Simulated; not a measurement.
# CHP₂ (sextet): one geometry, many settings

Aim: run CHP₂ (sextet) at one geometry under a spread of methods and options, and see what each costs and gives.

The runs use an electronic-structure code, Gaussian basis; the settings change from run to run.

21 further runs of the same task are left out: 4 that didn't finish, 17 set aside as unsound or not needed. Runs told in other sessions of the task aren't counted.

## (1) The system

The geometry is a PBE0/def2-TZVP stationary point (not a proven minimum) of the parent state, kept for this charge and spin.

4 atoms, charge 0, spin multiplicity 6.

Atoms are counted from 1 here; the program's logs count them from 0.

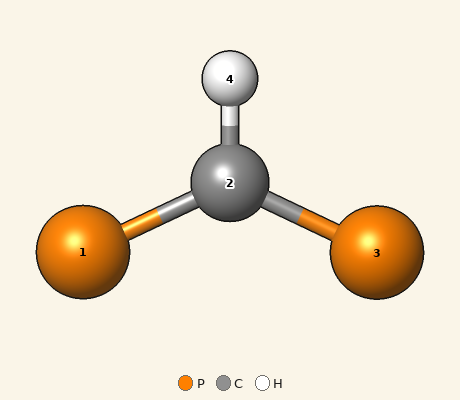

The geometry (phosphorus orange, carbon grey, hydrogen white); atoms are numbered from 1 in the order of the file.

## (2) CCSD on UHF/cc-pVDZ

Input file in.yaml:

```yaml
crystal:
  periodic: [false, false, false]
  atoms:
    - {symbol: P, position_ang: [0.000000, -0.142639, 1.547609]}
    - {symbol: C, position_ang: [0.000000, 0.593780, 0.000000]}
    - {symbol: P, position_ang: [0.000000, -0.142639, -1.547609]}
    - {symbol: H, position_ang: [0.000000, 1.691006, 0.000000]}
basis:
  gaussian: {orbitals: cc-pVDZ}
magnetization: {spin_polarized: true, initial_magnetization: 5}
correlation: {method: ccsd, electrons: outside_noble_gas, diis_vectors: 2}
output: {forces: true}
```

Command:

```bash
> dft run in.yaml --threads 1 --pin off --events-out ev --progress --plain --max-ram 2393MiB
```

Log:

```text
Functional definition: HF
  name "HF"
  cite "Fock, Z. Phys. 61, 126 (1930) doi:10.1007/BF01340294"
  parent pbe
  exchange = exact_x
  correlation = 0
560 factors; integrals over basis functions are off by at most 1.4e-3 eV
mean field evaluation 1: about -19582.4280 eV, gradient 1.2e1 eV
mean field evaluation 2: about -19582.5008 eV, gradient 1.2e1 eV
mean field evaluation 4: about -19583.7238 eV, gradient 2.5e0 eV
mean field evaluation 8: about -19583.7902 eV, gradient 2.0e-1 eV
mean field evaluation 16: about -19583.7915 eV, gradient 5.8e-3 eV
mean field evaluation 32: about -19583.8560 eV, gradient 6.8e-1 eV
mean field evaluation 64: about -19583.7915 eV, gradient 6.9e-3 eV
mean field evaluation 96: about -19579.9637 eV, gradient 9.3e0 eV
mean field evaluation 128: about -19582.2940 eV, gradient 8.3e-4 eV
mean field evaluation 160: about -19580.9843 eV, gradient 5.5e-4 eV
mean field evaluation 192: about -19580.1514 eV, gradient 3.2e-3 eV
mean field evaluation 224: about -19582.2940 eV, gradient 2.2e-2 eV
mean field -19586.00985030 eV, -719.7725861241 hartree, gradient 2.0e-6 eV, S^2 8.811836; 4 other end points of the search recorded, 0 dependent functions left out
determinant -19586.00985030 eV, -719.7725861241 hartree, with singles and doubles -19594.07628182 eV, -720.0690220148 hartree
determinant -19583.79149408 eV, -719.6910630367 hartree, with singles and doubles -19592.78689550 eV, -720.0216379416 hartree
11 core orbitals not correlated: weight in the atoms' cores, before any rotation towards them, 1.000 or more for the frozen orbitals, at most 0.000 for the correlated occupied ones
reference -19586.00985030 eV, -719.7725861241 hartree; 10, 5 occupied and 34, 39 virtual orbitals, 560 factors
second order -6.78189166 eV of doubles, -0.00000000 eV of singles
cycle   1  -8.06647351 eV  change   -4.2e-5 eV  update   7.2e-4
cycle   2  -8.06665752 eV  change   -1.8e-4 eV  update   4.9e-4
cycle   3  -8.06665994 eV  change   -2.4e-6 eV  update   2.1e-4
cycle   4  -8.06670259 eV  change   -4.3e-5 eV  update   7.9e-5
cycle   5  -8.06680122 eV  change   -9.9e-5 eV  update   4.2e-5
cycle   6  -8.06684194 eV  change   -4.1e-5 eV  update   1.6e-5
cycle   7  -8.06685345 eV  change   -1.2e-5 eV  update   9.1e-6
cycle   8  -8.06685623 eV  change   -2.8e-6 eV  update   5.5e-6
cycle   9  -8.06685444 eV  change    1.8e-6 eV  update   3.2e-6
cycle  10  -8.06685078 eV  change    3.7e-6 eV  update   1.8e-6
cycle  11  -8.06684772 eV  change    3.1e-6 eV  update   1.1e-6
cycle  12  -8.06684725 eV  change    4.7e-7 eV  update   4.7e-7
the calculation of the forces begins
Total energy: -19594.07669755 eV, -720.0690372927 hartree
Atom 0 at     0.000000    -0.142639     1.547609 Å, force     0.000000    -2.277029     4.744696 eV/Å
Atom 1 at     0.000000     0.593780     0.000000 Å, force     0.000000     4.232880     0.000000 eV/Å
Atom 2 at     0.000000    -0.142639    -1.547609 Å, force    -0.000000    -2.277029    -4.744696 eV/Å
Atom 3 at     0.000000     1.691006     0.000000 Å, force    -0.000000     0.321178     0.000000 eV/Å
Dipole moment:     0.000000     0.244551    -0.000000 e Å
```

It took 8 s on 1 thread of Arm Neoverse V1, shared host.

From the report: ⟨S²⟩ of the determinant 8.812 (pure sextet: 8.75); correlation -8.0668 eV; T1 0.018; largest double amplitude 0.03.

## (3) BCCD/6-31G

in.yaml, as its differences from that of step 2:

```diff
@@ -8,5 +8,6 @@
 basis:
-  gaussian: {orbitals: cc-pVDZ}
+  gaussian: {orbitals: 6-31G}
 magnetization: {spin_polarized: true, initial_magnetization: 5}
-correlation: {method: ccsd, electrons: outside_noble_gas, diis_vectors: 2}
-output: {forces: true}
+hamiltonian: {xc: {name: PBE0}}
+correlation: {method: bccd, electrons: outside_noble_gas, diis_vectors: 12}
+scf: {lower_state_search: full}
```

Same command.

Log:

```text
Functional definition: PBE0
  name "PBE0"
  cite "Adamo & Barone, J. Chem. Phys. 110, 6158 (1999) doi:10.1063/1.478522"
  cite "Perdew, Burke & Ernzerhof, Phys. Rev. Lett. 77, 3865 (1996) doi:10.1103/PhysRevLett.77.3865"
  parent pbe
  parameter a = 0.25
  parameter kappa = 0.804
  parameter beta = 0.06672455060314922
  exchange = (1 - a)*pbe_x(kappa = kappa, mu = beta*pi^2/3) + a*exact_x
  correlation = pbe_c(beta = beta)
439 factors; integrals over basis functions are off by at most 2.5e-4 eV
mean field evaluation 1: about -19609.2860 eV, gradient 2.3e1 eV
mean field evaluation 2: about -19609.3799 eV, gradient 2.3e1 eV
mean field evaluation 4: about -19612.0315 eV, gradient 2.0e0 eV
mean field evaluation 8: about -19612.0611 eV, gradient 5.1e-2 eV
mean field evaluation 16: about -19613.0752 eV, gradient 1.6e0 eV
mean field evaluation 32: about -19612.0611 eV, gradient 1.8e-6 eV
mean field evaluation 64: about -19529.8412 eV, gradient 1.4e2 eV
mean field evaluation 96: about -19527.8682 eV, gradient 8.6e1 eV
mean field evaluation 128: about -19611.9746 eV, gradient 4.1e-1 eV
mean field evaluation 160: about -19613.1323 eV, gradient 5.3e-5 eV
mean field evaluation 192: about -19613.1322 eV, gradient 7.9e-2 eV
mean field evaluation 224: about -19599.0389 eV, gradient 4.6e1 eV
mean field -19613.13230212 eV, -720.7693178444 hartree, gradient 3.8e-6 eV, S^2 8.758437; 12 other end points of the search recorded, 0 dependent functions left out
11 core orbitals not correlated: weight in the atoms' cores, before any rotation towards them, 1.000 or more for the frozen orbitals, at most 0.000 for the correlated occupied ones
reference -19582.94110769 eV, -719.6598119135 hartree; 10, 5 occupied and 16, 21 virtual orbitals, 439 factors
second order -3.16798664 eV of doubles, -0.12780956 eV of singles
cycle   1  -3.69713087 eV  change   -4.0e-1 eV  update   5.5e-2
cycle   2  -3.88235015 eV  change   -1.9e-1 eV  update   2.3e-2
cycle   3  -3.91623820 eV  change   -3.4e-2 eV  update   9.4e-3
cycle   4  -3.92569929 eV  change   -9.5e-3 eV  update   5.1e-3
cycle   5  -3.92824660 eV  change   -2.5e-3 eV  update   2.2e-3
cycle   6  -3.92862076 eV  change   -3.7e-4 eV  update   8.9e-4
cycle   7  -3.92857289 eV  change    4.8e-5 eV  update   3.7e-4
cycle   8  -3.92862757 eV  change   -5.5e-5 eV  update   1.3e-4
cycle   9  -3.92861657 eV  change    1.1e-5 eV  update   4.9e-5
cycle  10  -3.92860760 eV  change    9.0e-6 eV  update   1.9e-5
Total energy: -19586.86971530 eV, -719.8041855800 hartree
```

Run time: 11 s. Hardware: 1 thread of Arm Neoverse V1, shared host.

From the report: ⟨S²⟩ of the determinant 8.758 (pure sextet: 8.75); correlation -3.9286 eV; largest double amplitude 0.03.

## (4) CCSD on ROHF/def2-SVP

Input file in.yaml:

```yaml
crystal:
  periodic: [false, false, false]
  atoms:
    - {symbol: P, position_ang: [0.000000, -0.142639, 1.547609]}
    - {symbol: C, position_ang: [0.000000, 0.593780, 0.000000]}
    - {symbol: P, position_ang: [0.000000, -0.142639, -1.547609]}
    - {symbol: H, position_ang: [0.000000, 1.691006, 0.000000]}
basis:
  gaussian: {orbitals: def2-SVP}
magnetization: {spin_polarized: false, initial_magnetization: 5}
correlation: {method: ccsd, electrons: valence}
```

Launched as before.

Log:

```text
Functional definition: HF
  name "HF"
  cite "Fock, Z. Phys. 61, 126 (1930) doi:10.1007/BF01340294"
  parent pbe
  exchange = exact_x
  correlation = 0
516 factors; integrals over basis functions are off by at most 8.9e-4 eV
mean field evaluation 1: about -19575.5644 eV, gradient 1.5e1 eV
mean field evaluation 2: about -19575.5690 eV, gradient 1.5e1 eV
mean field evaluation 4: about -19576.6959 eV, gradient 3.6e0 eV
mean field evaluation 8: about -19576.7599 eV, gradient 2.0e-3 eV
mean field evaluation 16: about -19576.7599 eV, gradient 2.5e-4 eV
mean field evaluation 32: about -19576.8033 eV, gradient 7.3e-1 eV
mean field evaluation 64: about -19576.7599 eV, gradient 2.3e-5 eV
mean field evaluation 96: about -19575.2873 eV, gradient 2.8e-3 eV
mean field evaluation 128: about -19573.5486 eV, gradient 1.7e-2 eV
mean field evaluation 160: about -19573.0625 eV, gradient 3.1e-3 eV
mean field evaluation 192: about -19576.7599 eV, gradient 7.6e-6 eV
mean field -19578.81068420 eV, -719.5080216498 hartree, gradient 2.1e-6 eV, S^2 8.750000; 6 other end points of the search recorded, 0 dependent functions left out
determinant -19578.81068420 eV, -719.5080216498 hartree, with singles and doubles -19587.14760099 eV, -719.8143976910 hartree
determinant -19576.75988046 eV, -719.4326560025 hartree, with singles and doubles -19585.79837830 eV, -719.7648146715 hartree
11 core orbitals not correlated: weight in the atoms' cores, before any rotation towards them, 1.000 or more for the frozen orbitals, at most 0.000 for the correlated occupied ones
reference -19578.81068420 eV, -719.5080216498 hartree; 10, 5 occupied and 34, 39 virtual orbitals, 516 factors
second order -6.94784288 eV of doubles, -0.21837039 eV of singles
cycle   1  -8.33691182 eV  change    5.0e-6 eV  update   6.2e-4
cycle   2  -8.33696854 eV  change   -5.7e-5 eV  update   4.1e-4
cycle   3  -8.33695126 eV  change    1.7e-5 eV  update   2.1e-4
cycle   4  -8.33699379 eV  change   -4.3e-5 eV  update   6.8e-5
cycle   5  -8.33707964 eV  change   -8.6e-5 eV  update   1.5e-5
cycle   6  -8.33709990 eV  change   -2.0e-5 eV  update   5.4e-6
cycle   7  -8.33709400 eV  change    5.9e-6 eV  update   2.0e-6
Total energy: -19587.14777820 eV, -719.8144042033 hartree
```

Wall time 4.4 s (1 thread of Arm Neoverse V1, shared host).

From the report: correlation -8.3371 eV; T1 0.020; largest double amplitude 0.04.

## (5) CCSD on ROHF/cc-pVDZ

in.yaml, as its differences from that of step 4:

```diff
@@ -8,4 +8,7 @@
 basis:
-  gaussian: {orbitals: def2-SVP}
+  gaussian: {orbitals: cc-pVDZ}
 magnetization: {spin_polarized: false, initial_magnetization: 5}
-correlation: {method: ccsd, electrons: valence}
+correlation: {method: ccsd, electrons: outside_noble_gas}
+accuracy: high
+scf: {lower_state_search: off}
+output: {forces: true}
```

The command is unchanged.

Log:

```text
Functional definition: HF
  name "HF"
  cite "Fock, Z. Phys. 61, 126 (1930) doi:10.1007/BF01340294"
  parent pbe
  exchange = exact_x
  correlation = 0
these checks for a lower state are left out or cut short: starts, cluster_reference, orbital_swaps, neighbouring_geometries, increment
1183 factors; integrals over basis functions are off by at most 3.9e-9 eV
mean field evaluation 1: about -19582.2933 eV, gradient 1.4e1 eV
mean field evaluation 2: about -19582.3617 eV, gradient 1.4e1 eV
mean field evaluation 4: about -19583.4932 eV, gradient 3.7e0 eV
mean field evaluation 8: about -19583.5623 eV, gradient 3.0e-1 eV
mean field evaluation 16: about -19583.5641 eV, gradient 3.7e-3 eV
mean field evaluation 32: about -19583.5641 eV, gradient 2.8e-6 eV
mean field evaluation 64: about -19583.6417 eV, gradient 4.4e-2 eV
mean field -19585.59206711 eV, -719.7572328753 hartree, gradient 7.6e-9 eV, S^2 8.750000; 2 other end points of the search recorded, 0 dependent functions left out
11 core orbitals not correlated: weight in the atoms' cores, before any rotation towards them, 1.000 or more for the frozen orbitals, at most 0.000 for the correlated occupied ones
reference -19585.59206711 eV, -719.7572328753 hartree; 10, 5 occupied and 34, 39 virtual orbitals, 1183 factors
second order -7.07141572 eV of doubles, -0.21890315 eV of singles
cycle   1  -8.15379783 eV  change   -8.6e-1 eV  update   7.1e-2
cycle   2  -8.44943577 eV  change   -3.0e-1 eV  update   2.3e-2
cycle   3  -8.47364493 eV  change   -2.4e-2 eV  update   8.2e-3
cycle   4  -8.47537172 eV  change   -1.7e-3 eV  update   3.8e-3
cycle   5  -8.47668399 eV  change   -1.3e-3 eV  update   1.8e-3
cycle   6  -8.47671198 eV  change   -2.8e-5 eV  update   6.3e-4
cycle   7  -8.47680998 eV  change   -9.8e-5 eV  update   2.5e-4
cycle   8  -8.47685153 eV  change   -4.2e-5 eV  update   9.9e-5
cycle   9  -8.47683567 eV  change    1.6e-5 eV  update   3.7e-5
cycle  10  -8.47684237 eV  change   -6.7e-6 eV  update   1.3e-5
cycle  11  -8.47684327 eV  change   -9.1e-7 eV  update   5.0e-6
cycle  12  -8.47684226 eV  change    1.0e-6 eV  update   1.7e-6
cycle  13  -8.47684113 eV  change    1.1e-6 eV  update   7.3e-7
cycle  14  -8.47684071 eV  change    4.2e-7 eV  update   3.3e-7
cycle  15  -8.47684074 eV  change   -3.3e-8 eV  update   1.6e-7
cycle  16  -8.47684076 eV  change   -1.8e-8 eV  update   7.0e-8
cycle  17  -8.47684075 eV  change    1.2e-8 eV  update   3.6e-8
cycle  18  -8.47684074 eV  change    6.8e-9 eV  update   2.2e-8
cycle  19  -8.47684057 eV  change    1.7e-7 eV  update   8.0e-8
cycle  20  -8.47684056 eV  change    1.4e-8 eV  update   2.5e-8
cycle  21  -8.47684055 eV  change    7.8e-9 eV  update   7.3e-9
cycle  22  -8.47684055 eV  change    2.3e-9 eV  update   3.2e-9
cycle  23  -8.47684055 eV  change   8.9e-10 eV  update   1.4e-9
the calculation of the forces begins
Total energy: -19594.06890766 eV, -720.0687510197 hartree
Atom 0 at     0.000000    -0.142639     1.547609 Å, force     0.000000    -2.278318     4.748190 eV/Å
Atom 1 at     0.000000     0.593780     0.000000 Å, force    -0.000000     4.235251     0.000000 eV/Å
Atom 2 at     0.000000    -0.142639    -1.547609 Å, force     0.000000    -2.278318    -4.748190 eV/Å
Atom 3 at     0.000000     1.691006     0.000000 Å, force     0.000000     0.321384    -0.000000 eV/Å
Dipole moment:     0.000000     0.244482     0.000000 e Å
Checks for a lower state left out: starts, cluster_reference, orbital_swaps, neighbouring_geometries, increment
```

Run time: 16 s. Hardware: 1 thread of Arm Neoverse V1, shared host; peak memory 0.3 GiB.

From the report: correlation -8.4768 eV; T1 0.020; largest double amplitude 0.03.

## (6) CCSDT on ROHF/STO-3G

in.yaml, as its differences from that of step 5:

```diff
@@ -8,7 +8,5 @@
 basis:
-  gaussian: {orbitals: cc-pVDZ}
+  gaussian: {orbitals: STO-3G}
 magnetization: {spin_polarized: false, initial_magnetization: 5}
-correlation: {method: ccsd, electrons: outside_noble_gas}
-accuracy: high
-scf: {lower_state_search: off}
+correlation: {method: ccsdt, electrons: outside_noble_gas}
 output: {forces: true}
```

Same command.

Log:

```text
Functional definition: HF
  name "HF"
  cite "Fock, Z. Phys. 61, 126 (1930) doi:10.1007/BF01340294"
  parent pbe
  exchange = exact_x
  correlation = 0
418 factors; integrals over basis functions are off by at most 2.8e-8 eV
mean field evaluation 1: about -19364.1321 eV, gradient 8.1e0 eV
mean field evaluation 2: about -19364.1957 eV, gradient 8.1e0 eV
mean field evaluation 4: about -19364.6951 eV, gradient 5.2e-1 eV
mean field evaluation 8: about -19364.6963 eV, gradient 2.8e-6 eV
mean field evaluation 16: about -19361.6790 eV, gradient 1.1e0 eV
mean field evaluation 32: about -19361.7066 eV, gradient 1.4e-3 eV
mean field -19364.69627203 eV, -711.6394621346 hartree, gradient 6.6e-6 eV, S^2 8.750000; 1 other end points of the search recorded, 0 dependent functions left out
determinant -19364.69627203 eV, -711.6394621346 hartree, with singles and doubles -19366.73745374 eV, -711.7144741786 hartree
determinant -19361.70661018 eV, -711.5295940880 hartree, with singles and doubles -19364.44366485 eV, -711.6301789917 hartree
11 core orbitals not correlated: weight in the atoms' cores, before any rotation towards them, 1.000 or more for the frozen orbitals, at most 0.000 for the correlated occupied ones
reference -19364.69627203 eV, -711.6394621346 hartree; 10, 5 occupied and 3, 8 virtual orbitals, 418 factors
second order -1.34534469 eV of doubles, -0.09254600 eV of singles
cycle   1  -1.79961886 eV  change   -3.6e-1 eV  update   5.0e-2
cycle   2  -2.01278127 eV  change   -2.1e-1 eV  update   2.4e-2
cycle   3  -2.05326351 eV  change   -4.0e-2 eV  update   1.0e-2
cycle   4  -2.06170684 eV  change   -8.4e-3 eV  update   3.9e-3
cycle   5  -2.06208742 eV  change   -3.8e-4 eV  update   1.5e-3
cycle   6  -2.06214800 eV  change   -6.1e-5 eV  update   6.3e-4
cycle   7  -2.06232098 eV  change   -1.7e-4 eV  update   2.3e-4
cycle   8  -2.06233852 eV  change   -1.8e-5 eV  update   9.6e-5
cycle   9  -2.06231920 eV  change    1.9e-5 eV  update   3.1e-5
cycle  10  -2.06232592 eV  change   -6.7e-6 eV  update   1.2e-5
cycle  11  -2.06232559 eV  change    3.3e-7 eV  update   3.9e-6
cycle  12  -2.06232582 eV  change   -2.3e-7 eV  update   1.7e-6
cycle  13  -2.06232495 eV  change    8.8e-7 eV  update   6.6e-7
the calculation of the forces begins
Total energy: -19366.75859698 eV, -711.7152511784 hartree
Atom 0 at     0.000000    -0.142639     1.547609 Å, force    -0.000000    -2.791583     5.857987 eV/Å
Atom 1 at     0.000000     0.593780     0.000000 Å, force     0.000000     4.962227    -0.000000 eV/Å
Atom 2 at     0.000000    -0.142639    -1.547609 Å, force    -0.000000    -2.791583    -5.857987 eV/Å
Atom 3 at     0.000000     1.691006     0.000000 Å, force    -0.000000     0.620940    -0.000000 eV/Å
Dipole moment:     0.000000     0.076258    -0.000000 e Å
```

Wall time 2.1 s (1 thread of Arm Neoverse V1, shared host).

From the report: correlation -2.0623 eV; T1 0.013; largest double amplitude 0.05.

## (7) BCCD on ROHF/STO-3G

in.yaml, as its differences from that of step 6:

```diff
@@ -10,3 +10,2 @@
 magnetization: {spin_polarized: false, initial_magnetization: 5}
-correlation: {method: ccsdt, electrons: outside_noble_gas}
-output: {forces: true}
+correlation: {method: bccd, electrons: all}
```

The command is unchanged.

Log:

```text
Functional definition: HF
  name "HF"
  cite "Fock, Z. Phys. 61, 126 (1930) doi:10.1007/BF01340294"
  parent pbe
  exchange = exact_x
  correlation = 0
271 factors; integrals over basis functions are off by at most 2.5e-5 eV
mean field evaluation 1: about -19364.1355 eV, gradient 8.1e0 eV
mean field evaluation 2: about -19364.1955 eV, gradient 8.1e0 eV
mean field evaluation 4: about -19364.6948 eV, gradient 5.2e-1 eV
mean field evaluation 8: about -19364.6961 eV, gradient 7.8e-7 eV
mean field evaluation 16: about -19361.6789 eV, gradient 1.1e0 eV
mean field evaluation 32: about -19361.7064 eV, gradient 1.6e-3 eV
mean field -19364.69605932 eV, -711.6394543176 hartree, gradient 5.6e-6 eV, S^2 8.750000; 1 other end points of the search recorded, 0 dependent functions left out
determinant -19364.69605932 eV, -711.6394543176 hartree, with singles and doubles -19366.79332451 eV, -711.7165273917 hartree
determinant -19361.70642132 eV, -711.5295871477 hartree, with singles and doubles -19364.50126086 eV, -711.6322956063 hartree
reference -19364.69605932 eV, -711.6394543176 hartree; 21, 16 occupied and 3, 8 virtual orbitals, 271 factors
second order -1.40475086 eV of doubles, -0.09335959 eV of singles
cycle   1  -2.09801409 eV  change   -7.5e-4 eV  update   1.5e-3
cycle   2  -2.09703475 eV  change    9.8e-4 eV  update   6.3e-4
cycle   3  -2.09667575 eV  change    3.6e-4 eV  update   2.0e-4
cycle   4  -2.09654248 eV  change    1.3e-4 eV  update   6.7e-5
cycle   5  -2.09651615 eV  change    2.6e-5 eV  update   1.8e-5
Total energy: -19366.79257547 eV, -711.7164998650 hartree
```

Run time: 0.87 s. Hardware: 1 thread of Arm Neoverse V1, shared host.

From the report: correlation -2.0965 eV; largest double amplitude 0.05.

## (8) CCSD(T) on ROHF/cc-pVDZ

in.yaml, as its differences from that of step 7:

```diff
@@ -8,4 +8,5 @@
 basis:
-  gaussian: {orbitals: STO-3G}
+  gaussian: {orbitals: cc-pVDZ}
 magnetization: {spin_polarized: false, initial_magnetization: 5}
-correlation: {method: bccd, electrons: all}
+correlation: {method: ccsd_t, electrons: outside_noble_gas}
+scf: {omitted_lower_state_checks: [cluster_reference]}
```

The command is unchanged.

Log:

```text
Functional definition: HF
  name "HF"
  cite "Fock, Z. Phys. 61, 126 (1930) doi:10.1007/BF01340294"
  parent pbe
  exchange = exact_x
  correlation = 0
these checks for a lower state are left out or cut short: cluster_reference
560 factors; integrals over basis functions are off by at most 1.4e-3 eV
mean field evaluation 1: about -19582.2965 eV, gradient 1.4e1 eV
mean field evaluation 2: about -19582.3603 eV, gradient 1.4e1 eV
mean field evaluation 4: about -19583.4929 eV, gradient 3.7e0 eV
mean field evaluation 8: about -19583.5622 eV, gradient 3.0e-1 eV
mean field evaluation 16: about -19583.5639 eV, gradient 3.6e-3 eV
mean field evaluation 32: about -19583.6022 eV, gradient 8.0e-1 eV
mean field evaluation 64: about -19585.5818 eV, gradient 1.0e0 eV
mean field -19585.59194939 eV, -719.7572285490 hartree, gradient 4.1e-6 eV, S^2 8.750000; 5 other end points of the search recorded, 0 dependent functions left out
11 core orbitals not correlated: weight in the atoms' cores, before any rotation towards them, 1.000 or more for the frozen orbitals, at most 0.000 for the correlated occupied ones
reference -19585.59194939 eV, -719.7572285490 hartree; 10, 5 occupied and 34, 39 virtual orbitals, 560 factors
second order -7.07139788 eV of doubles, -0.21890318 eV of singles
cycle   1  -8.15379392 eV  change   -8.6e-1 eV  update   7.1e-2
cycle   2  -8.44943191 eV  change   -3.0e-1 eV  update   2.3e-2
cycle   3  -8.47364109 eV  change   -2.4e-2 eV  update   8.2e-3
cycle   4  -8.47536773 eV  change   -1.7e-3 eV  update   3.8e-3
cycle   5  -8.47668029 eV  change   -1.3e-3 eV  update   1.8e-3
cycle   6  -8.47670794 eV  change   -2.8e-5 eV  update   6.3e-4
cycle   7  -8.47680616 eV  change   -9.8e-5 eV  update   2.5e-4
cycle   8  -8.47684755 eV  change   -4.1e-5 eV  update   9.9e-5
cycle   9  -8.47683186 eV  change    1.6e-5 eV  update   3.7e-5
cycle  10  -8.47683849 eV  change   -6.6e-6 eV  update   1.3e-5
perturbative correction -0.22652293 eV, -0.0083245643 hartree
Total energy: -19594.29531081 eV, -720.0770711820 hartree
Checks for a lower state left out: cluster_reference
```

Run time: 2.5 s. Hardware: 1 thread of Arm Neoverse V1, shared host.

From the report: correlation -8.7034 eV; T1 0.020; largest double amplitude 0.03.

(Part 1 of 2 ends here.)
